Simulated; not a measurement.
# PH2+ (quintet): correlated methods under varied settings

What do other methods and options give for PH2+ (quintet) at this geometry, and how long do they take?

Method: the settings change from run to run; program: unnamed code, Gaussian basis.

15 further runs of the same task are left out: 6 that didn't finish, 9 set aside as unsound or not needed. Runs told in other sessions of the task aren't counted.

**1. What is computed**

The geometry is a PBE0/def2-TZVP stationary point (not a proven minimum) of the parent state, kept for this charge and spin.

3 atoms, charge 1, spin multiplicity 5.

Atoms are counted from 1 here; the program's logs count them from 0.

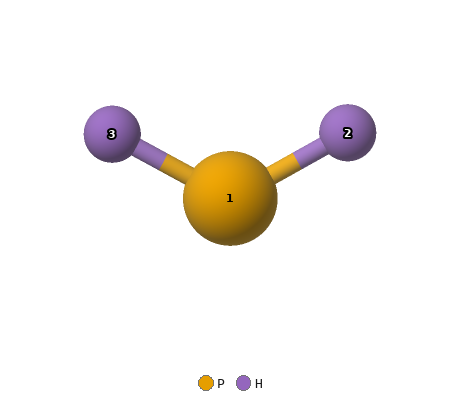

The geometry (phosphorus amber, hydrogen purple); atoms are numbered from 1 in the order of the file.

**2. CASSCF(6,6)/6-31G**

File in.yaml:

```yaml
crystal:
  periodic: [false, false, false]
  atoms:
    - {symbol: P, position_ang: [0.000000, -0.041813, 0.000000]}
    - {symbol: H, position_ang: [0.000000, 0.642452, -1.239718]}
    - {symbol: H, position_ang: [0.000000, 0.642452, 1.239718]}
basis:
  gaussian: {orbitals: 6-31G}
total_charge: 1
magnetization: {spin_polarized: false, initial_magnetization: 4}
correlation: {active_space: {window: {electrons: 6, orbitals: 6}, states: [{multiplicity: 5, weights: [1, 1]}]}}
accuracy: high
output: {forces: true}
```

Started as:

```bash
dft run in.yaml --threads 1 --pin off --events-out ev --progress --plain --max-ram 2393MiB
```

The log of the run:

```text
Functional definition: HF
  name "HF"
  cite "Fock, Z. Phys. 61, 126 (1930) doi:10.1007/BF01340294"
  parent pbe
  exchange = exact_x
  correlation = 0
342 factors; integrals over basis functions are off by at most 3.4e-9 eV
mean field evaluation 1: about -9282.0979 eV, gradient 7.5e0 eV
mean field evaluation 2: about -9282.1089 eV, gradient 7.5e0 eV
mean field evaluation 4: about -9282.6993 eV, gradient 5.6e-1 eV
mean field evaluation 8: about -9282.7059 eV, gradient 4.8e-5 eV
mean field evaluation 16: about -9282.6692 eV, gradient 5.9e-1 eV
mean field -9282.70593567 eV, -341.1331510918 hartree, gradient 9.5e-9 eV, S^2 6.000000; 2 other end points of the search recorded, 0 dependent functions left out
reference -9282.70593567 eV, -341.1331510918 hartree; 10, 6 occupied and 7, 11 virtual orbitals, 342 factors
state -9283.32298990 eV, -341.1558274166 hartree
state -9281.59476169 eV, -341.0923162011 hartree
the calculation of the forces begins
Total energy: -9282.45887580 eV, -341.1240718089 hartree
Atom 0 at     0.000000    -0.041813     0.000000 Å, force     0.000000    -8.564890    -0.000000 eV/Å
Atom 1 at     0.000000     0.642452    -1.239718 Å, force    -0.000000     4.282445    -7.084593 eV/Å
Atom 2 at     0.000000     0.642452     1.239718 Å, force     0.000000     4.282445     7.084593 eV/Å
Dipole moment:    -0.000000     0.077074     0.000000 e Å
```

Run time: 0.61 s. Hardware: 1 thread of Arm Neoverse V1, shared host.

From the report: 36 determinants; active occupations (of the averaged states) 1.88, 1.10, 1.00, 1.00, 0.57, 0.46.

**3. MP2 on UHF/def2-mTZVP**

File in.yaml:

```yaml
crystal:
  periodic: [false, false, false]
  atoms:
    - {symbol: P, position_ang: [0.000000, -0.041813, 0.000000]}
    - {symbol: H, position_ang: [0.000000, 0.642452, -1.239718]}
    - {symbol: H, position_ang: [0.000000, 0.642452, 1.239718]}
basis:
  gaussian: {orbitals: def2-mTZVP}
total_charge: 1
magnetization: {spin_polarized: true, initial_magnetization: 4}
correlation: {method: mp2, electrons: outside_noble_gas}
scf: {lower_state_search: full}
```

Launched as before.

The log of the run:

```text
Functional definition: HF
  name "HF"
  cite "Fock, Z. Phys. 61, 126 (1930) doi:10.1007/BF01340294"
  parent pbe
  exchange = exact_x
  correlation = 0
247 factors; integrals over basis functions are off by at most 7.6e-4 eV
mean field evaluation 1: about -9283.8340 eV, gradient 7.6e0 eV
mean field evaluation 2: about -9283.8400 eV, gradient 7.6e0 eV
mean field evaluation 4: about -9284.4789 eV, gradient 8.8e-1 eV
mean field evaluation 8: about -9284.4956 eV, gradient 2.6e-3 eV
mean field evaluation 16: about -9284.2395 eV, gradient 1.6e0 eV
mean field evaluation 32: about -9284.4954 eV, gradient 1.1e-1 eV
mean field evaluation 64: about -9284.0470 eV, gradient 1.2e1 eV
mean field -9284.49558131 eV, -341.1989193559 hartree, gradient 3.3e-6 eV, S^2 6.003941; 6 other end points of the search recorded, 0 dependent functions left out
5 core orbitals not correlated: weight in the atoms' cores, before any rotation towards them, 1.000 or more for the frozen orbitals, at most 0.000 for the correlated occupied ones
reference -9284.49558131 eV, -341.1989193559 hartree; 5, 1 occupied and 18, 22 virtual orbitals, 247 factors
second order -1.66207382 eV of doubles, -0.00000000 eV of singles
Total energy: -9286.15765513 eV, -341.2599994424 hartree
```

It took 0.27 s on 1 thread of Arm Neoverse V1, shared host.

From the report: ⟨S²⟩ of the determinant 6.004 (pure quintet: 6.00).

**4. HF (UHF)/cc-pVDZ**

in.yaml, as its differences from that of step 3:

```diff
@@ -7,6 +7,6 @@
 basis:
-  gaussian: {orbitals: def2-mTZVP}
+  gaussian: {orbitals: cc-pVDZ}
 total_charge: 1
 magnetization: {spin_polarized: true, initial_magnetization: 4}
-correlation: {method: mp2, electrons: outside_noble_gas}
-scf: {lower_state_search: full}
+hamiltonian: {xc: hf}
+output: {orbitals: {seedname: orbitals}}
```

Same command.

The log of the run:

```text
Functional definition: HF
  name "HF"
  cite "Fock, Z. Phys. 61, 126 (1930) doi:10.1007/BF01340294"
  parent pbe
  exchange = exact_x
  correlation = 0
282 factors; integrals over basis functions are off by at most 1.2e-3 eV
mean field evaluation 1: about -9284.0393 eV, gradient 7.0e0 eV
mean field evaluation 2: about -9284.0453 eV, gradient 7.0e0 eV
mean field evaluation 4: about -9284.6237 eV, gradient 7.1e-1 eV
mean field evaluation 8: about -9284.6336 eV, gradient 1.4e-3 eV
mean field evaluation 16: about -9284.5313 eV, gradient 8.8e-1 eV
mean field evaluation 32: about -9284.6328 eV, gradient 1.7e-1 eV
mean field -9284.63360333 eV, -341.2039915715 hartree, gradient 8.7e-6 eV, S^2 6.003842; 0 other end points of the search recorded, 0 dependent functions left out
reference -9284.63360333 eV, -341.2039915715 hartree; 10, 6 occupied and 18, 22 virtual orbitals, 282 factors
Total energy: -9284.63360333 eV, -341.2039915715 hartree
```

It took 0.21 s on 1 thread of Arm Neoverse V1, shared host.

From the report: ⟨S²⟩ of the determinant 6.004 (pure quintet: 6.00).

**5. CCSD(T) on ROHF/6-31G***

File in.yaml:

```yaml
crystal:
  periodic: [false, false, false]
  atoms:
    - {symbol: P, position_ang: [0.000000, -0.041813, 0.000000]}
    - {symbol: H, position_ang: [0.000000, 0.642452, -1.239718]}
    - {symbol: H, position_ang: [0.000000, 0.642452, 1.239718]}
basis:
  gaussian: {orbitals: "6-31G*"}
total_charge: 1
magnetization: {spin_polarized: false, initial_magnetization: 4}
correlation: {method: ccsd_t, electrons: outside_noble_gas}
output: {forces: true}
```

The command is unchanged.

The log of the run:

```text
Functional definition: HF
  name "HF"
  cite "Fock, Z. Phys. 61, 126 (1930) doi:10.1007/BF01340294"
  parent pbe
  exchange = exact_x
  correlation = 0
229 factors; integrals over basis functions are off by at most 8.5e-4 eV
mean field evaluation 1: about -9283.1802 eV, gradient 8.0e0 eV
mean field evaluation 2: about -9283.1931 eV, gradient 8.0e0 eV
mean field evaluation 4: about -9283.8241 eV, gradient 4.9e-1 eV
mean field evaluation 8: about -9283.8271 eV, gradient 1.3e-3 eV
mean field evaluation 16: about -9282.6406 eV, gradient 6.5e0 eV
mean field evaluation 32: about -9281.7946 eV, gradient 2.5e-4 eV
mean field -9283.82708403 eV, -341.1743525341 hartree, gradient 2.9e-6 eV, S^2 6.000000; 3 other end points of the search recorded, 0 dependent functions left out
determinant -9283.82708403 eV, -341.1743525341 hartree, with singles and doubles -9286.07398731 eV, -341.2569247064 hartree
determinant -9281.79460630 eV, -341.0996603552 hartree, with singles and doubles -9284.18478431 eV, -341.1874977770 hartree
5 core orbitals not correlated: weight in the atoms' cores, before any rotation towards them, 1.000 or more for the frozen orbitals, at most 0.000 for the correlated occupied ones
reference -9283.82708403 eV, -341.1743525341 hartree; 5, 1 occupied and 13, 17 virtual orbitals, 229 factors
second order -1.61722285 eV of doubles, -0.05987859 eV of singles
cycle   1  -2.24744621 eV  change   -5.4e-4 eV  update   2.4e-4
cycle   2  -2.24778330 eV  change   -3.4e-4 eV  update   1.3e-4
cycle   3  -2.24779440 eV  change   -1.1e-5 eV  update   4.6e-5
cycle   4  -2.24779728 eV  change   -2.9e-6 eV  update   1.7e-5
cycle   5  -2.24781943 eV  change   -2.2e-5 eV  update   6.1e-6
cycle   6  -2.24782362 eV  change   -4.2e-6 eV  update   1.3e-6
cycle   7  -2.24782389 eV  change   -2.7e-7 eV  update   3.1e-7
perturbative correction -0.04068676 eV, -0.0014952110 hartree
the calculation of the forces begins
Total energy: -9286.11559468 eV, -341.2584537494 hartree
Atom 0 at     0.000000    -0.041813     0.000000 Å, force     0.000000    -2.489679     0.000000 eV/Å
Atom 1 at     0.000000     0.642452    -1.239718 Å, force     0.000000     1.244839    -7.417817 eV/Å
Atom 2 at     0.000000     0.642452     1.239718 Å, force     0.000000     1.244839     7.417817 eV/Å
Dipole moment:    -0.000000     0.029689    -0.000000 e Å
```

Wall time 0.73 s (1 thread of Arm Neoverse V1, shared host).

From the report: correlation -2.2885 eV; T1 0.018; largest double amplitude 0.10.

**6. CCSD(T) on ROHF/cc-pVTZ**

in.yaml, as its differences from that of step 5:

```diff
@@ -7,6 +7,7 @@
 basis:
-  gaussian: {orbitals: "6-31G*"}
+  gaussian: {orbitals: cc-pVTZ}
 total_charge: 1
 magnetization: {spin_polarized: false, initial_magnetization: 4}
+hamiltonian: {pseudopotentials: {relativity: scalar}}
 correlation: {method: ccsd_t, electrons: outside_noble_gas}
-output: {forces: true}
+scf: {lower_state_search: off}
```

Same command.

The log of the run:

```text
Functional definition: HF
  name "HF"
  cite "Fock, Z. Phys. 61, 126 (1930) doi:10.1007/BF01340294"
  parent pbe
  exchange = exact_x
  correlation = 0
these checks for a lower state are left out or cut short: stability, starts, cluster_reference, orbital_swaps, neighbouring_geometries, increment
342 factors; integrals over basis functions are off by at most 9.3e-4 eV
mean field evaluation 1: about -9304.1375 eV, gradient 8.6e0 eV
mean field evaluation 2: about -9304.1555 eV, gradient 8.6e0 eV
mean field evaluation 4: about -9304.9859 eV, gradient 6.9e-1 eV
mean field evaluation 8: about -9304.9912 eV, gradient 1.2e-3 eV
mean field -9304.99117378 eV, -341.9521184867 hartree, gradient 1.3e-6 eV, S^2 6.000000; 0 other end points of the search recorded, 0 dependent functions left out
5 core orbitals not correlated: weight in the atoms' cores, before any rotation towards them, 1.000 or more for the frozen orbitals, at most 0.000 for the correlated occupied ones
reference -9304.99117378 eV, -341.9521184867 hartree; 5, 1 occupied and 52, 56 virtual orbitals, 342 factors
second order -2.46673555 eV of doubles, -0.05916752 eV of singles
cycle   1  -2.92044428 eV  change   -3.9e-1 eV  update   5.0e-2
cycle   2  -3.06552802 eV  change   -1.5e-1 eV  update   2.0e-2
cycle   3  -3.07711902 eV  change   -1.2e-2 eV  update   7.9e-3
cycle   4  -3.08060693 eV  change   -3.5e-3 eV  update   3.3e-3
cycle   5  -3.08079539 eV  change   -1.9e-4 eV  update   1.3e-3
cycle   6  -3.08109382 eV  change   -3.0e-4 eV  update   4.0e-4
cycle   7  -3.08116936 eV  change   -7.6e-5 eV  update   1.0e-4
cycle   8  -3.08113578 eV  change    3.4e-5 eV  update   2.5e-5
cycle   9  -3.08113762 eV  change   -1.8e-6 eV  update   8.6e-6
cycle  10  -3.08114099 eV  change   -3.4e-6 eV  update   2.6e-6
perturbative correction -0.11391792 eV, -0.0041864064 hartree
Total energy: -9308.18623269 eV, -342.0695347360 hartree
Relativity: scalar
Checks for a lower state left out: stability, starts, cluster_reference, orbital_swaps, neighbouring_geometries, increment
```

It took 0.84 s on 1 thread of Arm Neoverse V1, shared host.

From the report: correlation -3.1951 eV; T1 0.018; largest double amplitude 0.08.

(Part 1 of 2 ends here.)
